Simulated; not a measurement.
# ZrH2 (singlet): one geometry, many settings at scale of all distances = 1.133

Aim: run ZrH2 (singlet) at one geometry under a spread of methods and options, and see what each costs and gives.

Program: an electronic-structure code, Gaussian basis. Level of theory: the settings change from run to run. These are calculated values, not measurements.

15 further runs of the same task are left out: 4 for a known fault of the program, 10 that didn't finish, 1 set aside as unsound or not needed.

## Step 1: The system

The geometry derives from a PBE0/def2-TZVP stationary point (not a proven minimum). All distances are scaled together. No spin-orbit coupling is included. Elements past krypton take def2 core potentials.

3 atoms, charge 0, spin multiplicity 1.

Atoms are counted from 1 here; the program's logs count them from 0.

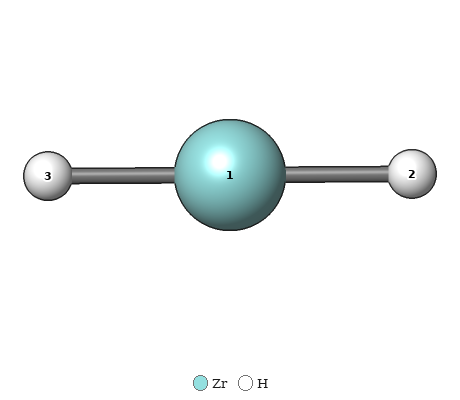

The geometry (zirconium light teal, hydrogen white); atoms are numbered from 1 in the order of the file.

## Step 2: HF/def2-SVP

Contents of in.yaml:

```yaml
crystal:
  periodic: [false, false, false]
  atoms:
    - {symbol: Zr, position_ang: [0.000000, 0.000000, 0.000000]}
    - {symbol: H, position_ang: [0.000000, 0.000000, -2.185330]}
    - {symbol: H, position_ang: [0.000000, 0.000000, 2.185330]}
basis:
  gaussian: {orbitals: def2-SVP}
magnetization: {spin_polarized: true, initial_magnetization: 0}
hamiltonian: {xc: hf}
output: {forces: true, orbitals: {seedname: orbitals}}
```

Started as:

```
> dft run in.yaml --threads 1 --pin off --events-out ev --progress --plain --max-ram 2393MiB
```

The program printed:

```text
Functional definition: HF
  name "HF"
  cite "Fock, Z. Phys. 61, 126 (1930) doi:10.1007/BF01340294"
  parent pbe
  exchange = exact_x
  correlation = 0
432 factors; integrals over basis functions are off by at most 1.7e-3 eV
mean field evaluation 1: about -1290.3413 eV, gradient 1.4e1 eV
mean field evaluation 2: about -1290.3426 eV, gradient 1.4e1 eV
mean field evaluation 4: about -1292.8715 eV, gradient 1.7e0 eV
mean field evaluation 8: about -1292.9519 eV, gradient 7.8e-5 eV
mean field evaluation 16: about -1293.0007 eV, gradient 4.8e-1 eV
mean field evaluation 32: about -1290.3413 eV, gradient 1.4e1 eV
mean field evaluation 64: about -1293.6893 eV, gradient 3.2e0 eV
mean field evaluation 96: about -1293.0826 eV, gradient 7.2e-1 eV
mean field evaluation 128: about -1293.6424 eV, gradient 4.1e-1 eV
mean field evaluation 160: about -1293.3180 eV, gradient 2.9e-1 eV
mean field evaluation 192: about -1291.1067 eV, gradient 7.0e-1 eV
mean field -1294.13436410 eV, -47.5585606848 hartree, gradient 1.8e-5 eV, S^2 1.004762; 8 other end points of the search recorded, 0 dependent functions left out
the calculation of the forces begins
reference -1294.13436410 eV, -47.5585606848 hartree; 7, 7 occupied and 34, 34 virtual orbitals, 432 factors
Total energy: -1294.13436410 eV, -47.5585606848 hartree
Atom 0 at     0.000000     0.000000     0.000000 Å, force     0.000000     0.000000     0.000000 eV/Å
Atom 1 at     0.000000     0.000000    -2.185330 Å, force    -0.000000    -0.000000     1.391265 eV/Å
Atom 2 at     0.000000     0.000000     2.185330 Å, force    -0.000000    -0.000000    -1.391265 eV/Å
Dipole moment:    -0.000000    -0.000000     0.000000 e Å
```

Wall time 0.81 s (1 thread of Arm Neoverse V2, shared host).

From the report: ⟨S²⟩ of the determinant 1.005 (pure singlet: 0.00). The determinant is far from a pure spin state, so its energy mixes those of several spin states (harmless only where they are near-degenerate, as at dissociation).

## Step 3: CCSDT/def2-SVP

Contents of in.yaml:

```yaml
crystal:
  periodic: [false, false, false]
  atoms:
    - {symbol: Zr, position_ang: [0.000000, 0.000000, 0.000000]}
    - {symbol: H, position_ang: [0.000000, 0.000000, -2.185330]}
    - {symbol: H, position_ang: [0.000000, 0.000000, 2.185330]}
basis:
  gaussian: {orbitals: def2-SVP}
magnetization: {spin_polarized: false}
hamiltonian: {xc: {name: r2SCAN}}
correlation: {method: ccsdt, electrons: outside_noble_gas}
accuracy: high
scf: {lower_state_search: off}
```

Same command.

The program printed:

```text
Functional definition: r2SCAN
  name "r2SCAN"
  cite "Furness, Kaplan, Ning, Perdew & Sun, J. Phys. Chem. Lett. 11, 8208 (2020) doi:10.1021/acs.jpclett.0c02405"
  cite "Furness, Kaplan, Ning, Perdew & Sun, J. Phys. Chem. Lett. 11, 9248 (2020) doi:10.1021/acs.jpclett.0c03077"
  parent r2scan
  parameter k0 = 0.174
  parameter k1 = 0.065
  parameter a1 = 4.9479
  exchange = r2scan_x(k0 = k0, k1 = k1, a1 = a1)
  correlation = r2scan_c
these checks for a lower state are left out or cut short: stability, starts, cluster_reference, orbital_swaps, neighbouring_geometries, increment
831 factors; integrals over basis functions are off by at most 2.7e-9 eV
mean field evaluation 1: about -1305.7247 eV, gradient 1.6e1 eV
mean field evaluation 2: about -1305.7229 eV, gradient 1.6e1 eV
mean field evaluation 4: about -1306.7271 eV, gradient 6.5e0 eV
mean field evaluation 8: about -1306.2831 eV, gradient 1.1e1 eV
mean field evaluation 16: about -1306.8928 eV, gradient 1.1e-5 eV
mean field -1306.89281192 eV, -48.0274249944 hartree, gradient 1.3e-8 eV, S^2 0.000000; 0 other end points of the search recorded, 0 dependent functions left out
4 core orbitals not correlated: weight in the atoms' cores, before any rotation towards them, 1.000 or more for the frozen orbitals, at most 0.000 for the correlated occupied ones
reference -1292.75226792 eV, -47.5077695870 hartree; 3, 3 occupied and 34, 34 virtual orbitals, 831 factors
second order -2.09957228 eV of doubles, -0.13311246 eV of singles
cycle   1  -2.63425552 eV  change   -4.0e-1 eV  update   7.8e-2
cycle   2  -2.91067053 eV  change   -2.8e-1 eV  update   5.1e-2
cycle   3  -2.98034336 eV  change   -7.0e-2 eV  update   4.0e-2
cycle   4  -3.11081519 eV  change   -1.3e-1 eV  update   3.6e-2
cycle   5  -3.23277692 eV  change   -1.2e-1 eV  update   2.7e-2
cycle   6  -3.31562807 eV  change   -8.3e-2 eV  update   1.9e-2
cycle   7  -3.35740483 eV  change   -4.2e-2 eV  update   1.1e-2
cycle   8  -3.36169842 eV  change   -4.3e-3 eV  update   7.3e-3
cycle   9  -3.37464290 eV  change   -1.3e-2 eV  update   3.9e-3
cycle  10  -3.37397519 eV  change    6.7e-4 eV  update   2.1e-3
cycle  11  -3.37748352 eV  change   -3.5e-3 eV  update   1.2e-3
cycle  12  -3.37693638 eV  change    5.5e-4 eV  update   5.8e-4
cycle  13  -3.37708762 eV  change   -1.5e-4 eV  update   2.7e-4
cycle  14  -3.37683745 eV  change    2.5e-4 eV  update   1.2e-4
cycle  15  -3.37684247 eV  change   -5.0e-6 eV  update   6.5e-5
cycle  16  -3.37685207 eV  change   -9.6e-6 eV  update   3.4e-5
cycle  17  -3.37685769 eV  change   -5.6e-6 eV  update   2.0e-5
cycle  18  -3.37685777 eV  change   -7.5e-8 eV  update   8.4e-6
cycle  19  -3.37686300 eV  change   -5.2e-6 eV  update   3.5e-6
cycle  20  -3.37686639 eV  change   -3.4e-6 eV  update   1.7e-6
cycle  21  -3.37686760 eV  change   -1.2e-6 eV  update   7.8e-7
cycle  22  -3.37686839 eV  change   -7.9e-7 eV  update   4.8e-7
cycle  23  -3.37686834 eV  change    5.2e-8 eV  update   2.9e-7
cycle  24  -3.37686858 eV  change   -2.4e-7 eV  update   1.6e-7
cycle  25  -3.37686845 eV  change    1.3e-7 eV  update   1.7e-7
cycle  26  -3.37686838 eV  change    7.1e-8 eV  update   1.4e-7
cycle  27  -3.37686822 eV  change    1.6e-7 eV  update   1.1e-7
cycle  28  -3.37686802 eV  change    2.0e-7 eV  update   8.4e-8
cycle  29  -3.37686781 eV  change    2.1e-7 eV  update   6.7e-8
cycle  30  -3.37686770 eV  change    1.1e-7 eV  update   3.9e-8
cycle  31  -3.37686763 eV  change    6.8e-8 eV  update   1.7e-8
cycle  32  -3.37686761 eV  change    1.9e-8 eV  update   5.5e-9
cycle  33  -3.37686762 eV  change   -2.4e-9 eV  update   2.8e-9
cycle  34  -3.37686762 eV  change   -3.7e-9 eV  update   1.4e-9
cycle  35  -3.37686762 eV  change   7.5e-10 eV  update  9.2e-10
cycle  36  -3.37686762 eV  change   5.0e-10 eV  update  6.7e-10
cycle  37  -3.37686762 eV  change   3.6e-10 eV  update  4.9e-10
WARN: these amplitudes may be one of several solutions (largest doubles amplitude 0.52, level shift 0.00 eV)
Total energy: -1296.12913553 eV, -47.6318671830 hartree
Checks for a lower state left out: stability, starts, cluster_reference, orbital_swaps, neighbouring_geometries, increment
```

Wall time 6 s (1 thread of Arm Neoverse V2, shared host).

From the report: correlation -3.3769 eV; T1 0.023; largest double amplitude 0.52. The orbitals are Kohn-Sham ones, so correlation energy and T1 don't compare with those on Hartree-Fock orbitals. The report flags that the cluster equations may have other roots.

## Step 4: BCCD(T) on RHF/def2-SVP

in.yaml: that of step 3 with these lines changed.

```diff
@@ -9,5 +9,4 @@
 magnetization: {spin_polarized: false}
-hamiltonian: {xc: {name: r2SCAN}}
-correlation: {method: ccsdt, electrons: outside_noble_gas}
+correlation: {method: bccd_t, electrons: all}
 accuracy: high
-scf: {lower_state_search: off}
+output: {forces: true}
```

The command is unchanged.

The program printed:

```text
Functional definition: HF
  name "HF"
  cite "Fock, Z. Phys. 61, 126 (1930) doi:10.1007/BF01340294"
  parent pbe
  exchange = exact_x
  correlation = 0
831 factors; integrals over basis functions are off by at most 2.7e-9 eV
mean field evaluation 1: about -1290.3395 eV, gradient 1.9e1 eV
mean field evaluation 2: about -1290.3417 eV, gradient 1.9e1 eV
mean field evaluation 4: about -1292.8725 eV, gradient 2.4e0 eV
mean field evaluation 8: about -1292.9519 eV, gradient 7.0e-5 eV
mean field evaluation 16: about -1292.8680 eV, gradient 2.4e0 eV
mean field evaluation 32: about -1292.9518 eV, gradient 6.1e-2 eV
mean field evaluation 64: about -1291.6685 eV, gradient 1.1e0 eV
mean field evaluation 96: about -1291.6078 eV, gradient 1.6e-5 eV
mean field evaluation 128: about -1291.6078 eV, gradient 6.6e-3 eV
mean field evaluation 160: about -1291.6078 eV, gradient 3.8e-3 eV
mean field evaluation 192: about -1292.9432 eV, gradient 4.0e-1 eV
mean field evaluation 224: about -1292.9519 eV, gradient 2.5e-8 eV
mean field -1292.95911831 eV, -47.5153711987 hartree, gradient 5.9e-9 eV, S^2 0.000000; 10 other end points of the search recorded, 0 dependent functions left out; unrestricted orbitals would lower it
determinant -1292.95911831 eV, -47.5153711987 hartree, with singles and doubles -1298.85366147 eV, -47.7319916643 hartree
determinant -1292.95188387 eV, -47.5151053381 hartree, with singles and doubles -1299.34135778 eV, -47.7499141732 hartree
determinant -1291.60782025 eV, -47.4657119111 hartree, with singles and doubles -1297.59101310 eV, -47.6855901925 hartree
determinant -1292.95911831 eV, -47.5153711987 hartree, with singles and doubles -1298.89682093 eV, -47.7335777452 hartree
determinant -1292.95188387 eV, -47.5151053381 hartree, with singles and doubles -1299.35914149 eV, -47.7505677125 hartree
mean field evaluation 256: about -1292.9519 eV, gradient 2.3e-8 eV
unrestricted determinant -1294.13437193 eV, -47.5585609727 hartree, S^2 1.0048
reference -1292.95188387 eV, -47.5151053381 hartree; 7, 7 occupied and 34, 34 virtual orbitals, 831 factors
second order -5.56331413 eV of doubles, -0.00000000 eV of singles
cycle   1  -6.39993289 eV  change    7.3e-3 eV  update   3.8e-3
cycle   2  -6.39963083 eV  change    3.0e-4 eV  update   1.3e-3
cycle   3  -6.39835062 eV  change    1.3e-3 eV  update   7.2e-4
cycle   4  -6.39772090 eV  change    6.3e-4 eV  update   4.4e-4
cycle   5  -6.39703855 eV  change    6.8e-4 eV  update   2.9e-4
cycle   6  -6.39653957 eV  change    5.0e-4 eV  update   1.6e-4
cycle   7  -6.39639597 eV  change    1.4e-4 eV  update   6.3e-5
cycle   8  -6.39638004 eV  change    1.6e-5 eV  update   2.1e-5
cycle   9  -6.39637120 eV  change    8.8e-6 eV  update   8.9e-6
cycle  10  -6.39637289 eV  change   -1.7e-6 eV  update   4.6e-6
cycle  11  -6.39637375 eV  change   -8.6e-7 eV  update   2.1e-6
cycle  12  -6.39637502 eV  change   -1.3e-6 eV  update   8.9e-7
cycle  13  -6.39637490 eV  change    1.2e-7 eV  update   3.1e-7
cycle  14  -6.39637469 eV  change    2.1e-7 eV  update   1.3e-7
cycle  15  -6.39637488 eV  change   -2.0e-7 eV  update   1.2e-7
cycle  16  -6.39637481 eV  change    7.3e-8 eV  update   1.3e-7
cycle  17  -6.39637481 eV  change  -5.6e-10 eV  update   7.4e-8
cycle  18  -6.39637485 eV  change   -3.9e-8 eV  update   4.9e-8
cycle  19  -6.39637493 eV  change   -7.7e-8 eV  update   3.1e-8
cycle  20  -6.39637496 eV  change   -3.7e-8 eV  update   1.5e-8
cycle  21  -6.39637496 eV  change    1.1e-9 eV  update   8.5e-9
cycle  22  -6.39637496 eV  change    5.0e-9 eV  update   6.8e-9
cycle  23  -6.39637495 eV  change    8.8e-9 eV  update   5.3e-9
cycle  24  -6.39637494 eV  change    6.4e-9 eV  update   2.7e-9
cycle  25  -6.39637494 eV  change   1.2e-10 eV  update   1.0e-9
perturbative correction -0.33296961 eV, -0.0122364076 hartree
the calculation of the forces begins
Total energy: -1299.68122843 eV, -47.7624041893 hartree
Atom 0 at     0.000000     0.000000     0.000000 Å, force    -0.000000    -0.000000     0.000000 eV/Å
Atom 1 at     0.000000     0.000000    -2.185330 Å, force    -0.000000     0.000000     1.629827 eV/Å
Atom 2 at     0.000000     0.000000     2.185330 Å, force     0.000000    -0.000000    -1.629827 eV/Å
Dipole moment:    -0.000000     0.000000     0.000000 e Å
```

Wall time 6 s (1 thread of Arm Neoverse V2, shared host).

From the report: correlation -6.7293 eV; largest double amplitude 0.24.

## Step 5: CCSD on UHF/def2-mTZVP

Contents of in.yaml:

```yaml
crystal:
  periodic: [false, false, false]
  atoms:
    - {symbol: Zr, position_ang: [0.000000, 0.000000, 0.000000]}
    - {symbol: H, position_ang: [0.000000, 0.000000, -2.185330]}
    - {symbol: H, position_ang: [0.000000, 0.000000, 2.185330]}
basis:
  gaussian: {orbitals: def2-mTZVP, fitting: {mean_field: def2-universal-jkfit}}
magnetization: {spin_polarized: true, initial_magnetization: 0}
correlation: {method: ccsd, electrons: all}
```

Same command.

The program printed:

```text
Functional definition: HF
  name "HF"
  cite "Fock, Z. Phys. 61, 126 (1930) doi:10.1007/BF01340294"
  parent pbe
  exchange = exact_x
  correlation = 0
291 factors; integrals over basis functions are off by at most 9.2e-1 eV
mean field evaluation 1: about -1290.5766 eV, gradient 1.4e1 eV
mean field evaluation 2: about -1292.8152 eV, gradient 6.1e0 eV
mean field evaluation 4: about -1293.1167 eV, gradient 5.2e-1 eV
mean field evaluation 8: about -1293.3183 eV, gradient 1.2e0 eV
mean field evaluation 16: about -1294.2696 eV, gradient 1.5e-2 eV
mean field evaluation 32: about -1293.1253 eV, gradient 1.0e-2 eV
mean field evaluation 64: about -1290.7080 eV, gradient 1.3e1 eV
mean field evaluation 96: about -1294.2648 eV, gradient 2.1e-1 eV
mean field evaluation 128: about -1294.1832 eV, gradient 1.1e0 eV
mean field evaluation 160: about -1293.8173 eV, gradient 9.7e-2 eV
mean field evaluation 192: about -1293.6890 eV, gradient 1.1e0 eV
mean field evaluation 224: about -1293.7192 eV, gradient 2.2e-1 eV
mean field evaluation 256: about -1293.7430 eV, gradient 1.4e-1 eV
mean field evaluation 288: about -1293.4540 eV, gradient 5.6e-1 eV
mean field evaluation 320: about -1293.0079 eV, gradient 1.9e0 eV
mean field evaluation 352: about -1292.6605 eV, gradient 9.7e-2 eV
mean field evaluation 384: about -1291.6625 eV, gradient 2.1e0 eV
mean field evaluation 416: about -1291.6059 eV, gradient 3.4e-3 eV
mean field evaluation 448: about -1293.6822 eV, gradient 2.4e-1 eV
mean field evaluation 480: about -1293.7483 eV, gradient 7.2e-4 eV
mean field evaluation 512: about -1293.8131 eV, gradient 2.9e-1 eV
mean field evaluation 544: about -1293.6518 eV, gradient 6.0e-1 eV
mean field evaluation 576: about -1291.2472 eV, gradient 1.7e0 eV
mean field evaluation 608: about -1291.3209 eV, gradient 1.7e-3 eV
mean field evaluation 640: about -1291.4663 eV, gradient 1.4e-3 eV
mean field evaluation 672: about -1291.3455 eV, gradient 9.9e-1 eV
mean field evaluation 704: about -1293.6924 eV, gradient 8.9e-1 eV
mean field evaluation 736: about -1292.7861 eV, gradient 1.4e0 eV
mean field evaluation 768: about -1291.4623 eV, gradient 2.3e-1 eV
mean field evaluation 800: about -1293.8174 eV, gradient 2.9e-6 eV
mean field evaluation 832: about -1293.6842 eV, gradient 3.9e-2 eV
mean field evaluation 864: about -1293.7456 eV, gradient 3.7e-1 eV
mean field evaluation 896: about -1292.8972 eV, gradient 4.4e0 eV
mean field evaluation 928: about -1293.1127 eV, gradient 3.9e-1 eV
mean field evaluation 960: about -1293.4636 eV, gradient 3.7e-4 eV
mean field evaluation 992: about -1291.4398 eV, gradient 7.9e-1 eV
mean field evaluation 1024: about -1291.3217 eV, gradient 1.3e-2 eV
mean field evaluation 1056: about -1293.7483 eV, gradient 4.7e-3 eV
mean field evaluation 1088: about -1293.7494 eV, gradient 2.0e-1 eV
mean field evaluation 1120: about -1293.6860 eV, gradient 2.8e-2 eV
mean field evaluation 1152: about -1292.9846 eV, gradient 7.1e0 eV
mean field evaluation 1184: about -1293.7483 eV, gradient 4.8e-3 eV
mean field evaluation 1216: about -1293.7141 eV, gradient 1.2e-1 eV
mean field evaluation 1248: about -1293.0381 eV, gradient 3.2e-1 eV
mean field evaluation 1280: about -1293.0300 eV, gradient 4.1e-3 eV
mean field evaluation 1312: about -1291.4838 eV, gradient 9.3e-1 eV
mean field evaluation 1344: about -1293.0319 eV, gradient 9.5e0 eV
mean field evaluation 1376: about -1293.5061 eV, gradient 7.1e-1 eV
mean field -1294.26959375 eV, -47.5635302828 hartree, gradient 1.0e-6 eV, S^2 1.002565; 43 other end points of the search recorded, 0 dependent functions left out
determinant -1294.26959375 eV, -47.5635302828 hartree, with singles and doubles -1299.91508458 eV, -47.7709982442 hartree
determinant -1293.81740978 eV, -47.5469128286 hartree, with singles and doubles -1299.61307766 eV, -47.7598996948 hartree
determinant -1293.74827902 eV, -47.5443723199 hartree, with singles and doubles -1299.25725180 eV, -47.7468233353 hartree
determinant -1293.68426625 eV, -47.5420198938 hartree, with singles and doubles -1298.94794998 eV, -47.7354567032 hartree
determinant -1293.46361321 eV, -47.5339110444 hartree, with singles and doubles -1298.88196938 eV, -47.7330319609 hartree
determinant -1293.03003764 eV, -47.5179774359 hartree, with singles and doubles -1298.60682311 eV, -47.7229205221 hartree
determinant -1292.83949652 eV, -47.5109751790 hartree, with singles and doubles -1298.35781131 eV, -47.7137695072 hartree
determinant -1292.65826846 eV, -47.5043151705 hartree, with singles and doubles -1298.48879509 eV, -47.7185830723 hartree
determinant -1291.83290772 eV, -47.4739837228 hartree, with singles and doubles -1297.58622080 eV, -47.6854140790 hartree
determinant -1291.60589294 eV, -47.4656410836 hartree, with singles and doubles -1297.37038665 eV, -47.6774823202 hartree
determinant -1291.59196442 eV, -47.4651292198 hartree, with singles and doubles -1297.41565759 eV, -47.6791459964 hartree
determinant -1291.57319753 eV, -47.4644395495 hartree, with singles and doubles -1297.32349687 eV, -47.6757591526 hartree
determinant -1291.46633426 eV, -47.4605123966 hartree, with singles and doubles -1297.47018196 eV, -47.6811497302 hartree
determinant -1291.39845830 eV, -47.4580180012 hartree, with singles and doubles -1296.93345682 eV, -47.6614254449 hartree
determinant -1291.34730074 eV, -47.4561379954 hartree, with singles and doubles -1296.93398392 eV, -47.6614448156 hartree
determinant -1291.32334744 eV, -47.4552577279 hartree, with singles and doubles -1296.87843478 eV, -47.6594034225 hartree
determinant -1291.32173175 eV, -47.4551983525 hartree, with singles and doubles -1296.90264229 eV, -47.6602930320 hartree
determinant -1291.32090031 eV, -47.4551677975 hartree, with singles and doubles -1296.93440752 eV, -47.6614603827 hartree
determinant -1291.15835261 eV, -47.4491942799 hartree, with singles and doubles -1296.91455157 eV, -47.6607306899 hartree
determinant -1291.07110940 eV, -47.4459881512 hartree, with singles and doubles -1296.81445596 eV, -47.6570522442 hartree
determinant -1290.98189554 eV, -47.4427096022 hartree, with singles and doubles -1296.54088561 eV, -47.6469987192 hartree
determinant -1294.26959375 eV, -47.5635302828 hartree, with singles and doubles -1299.93709779 eV, -47.7718072148 hartree
determinant -1293.81740978 eV, -47.5469128286 hartree, with singles and doubles -1299.66581077 eV, -47.7618376008 hartree
determinant -1293.12532232 eV, -47.5214790835 hartree, with singles and doubles -1299.66566825 eV, -47.7618323630 hartree
determinant -1293.11722523 eV, -47.5211815208 hartree, with singles and doubles -1298.80766427 eV, -47.7303012986 hartree
reference -1294.26959375 eV, -47.5635302828 hartree; 7, 7 occupied and 32, 32 virtual orbitals, 291 factors
second order -4.85484930 eV of doubles, -0.00000000 eV of singles
cycle   1  -5.66750348 eV  change    5.6e-7 eV  update   4.3e-6
WARN: the results are in doubt because among natural orbitals the method converges to other amplitudes
Total energy: -1299.93709723 eV, -47.7718071942 hartree
In doubt: among natural orbitals the method converges to other amplitudes
```

It took 10 s on 1 thread of Arm Neoverse V2, shared host.

From the report: ⟨S²⟩ of the determinant 1.003 (pure singlet: 0.00); correlation -5.6675 eV; T1 0.048; largest double amplitude 0.14. The determinant is far from a pure spin state, so its energy mixes those of several spin states (harmless only where they are near-degenerate, as at dissociation). The program marks this result as in doubt; its last lines say why.

## Step 6: All runs side by side

Where basis and cores are those of an earlier FCI/def2-SVP run (-1296.1548 eV), and the state is the same kind, the miss against it is given. † marks a result that the program doubts.

| level | correlated | functions | energy (eV) | from FCI (meV) | time |
| --- | --- | --- | --- | --- | --- |
| HF/def2-SVP |  | 41 | -1294.1344 | 2020.4 | 0.81 s |
| CCSDT/def2-SVP (on r2SCAN orbitals) † | outside noble gas | 41 | -1296.1291 | 25.6 | 6 s |
| BCCD(T) on RHF/def2-SVP | all | 41 | -1299.6812 |  | 6 s |
| CCSD on UHF/def2-mTZVP † | all | 39 | -1299.9371 |  | 10 s |

## Step 7: What came out

```
quantity                           value
    runs                               4
quickest             HF/def2-SVP, 0.81 s
 slowest  CCSD on UHF/def2-mTZVP †, 10 s
```

What this shows: Total energies in different bases, with other cores or another treatment of relativity can't be set against each other. CCSD on UHF/def2-mTZVP † took 12 times as long as HF/def2-SVP; the jobs differ in more than the method. Hartree-Fock, CASSCF and CASCI lack dynamic correlation by design. Cores frozen from Kohn-Sham orbitals shift the total energy.
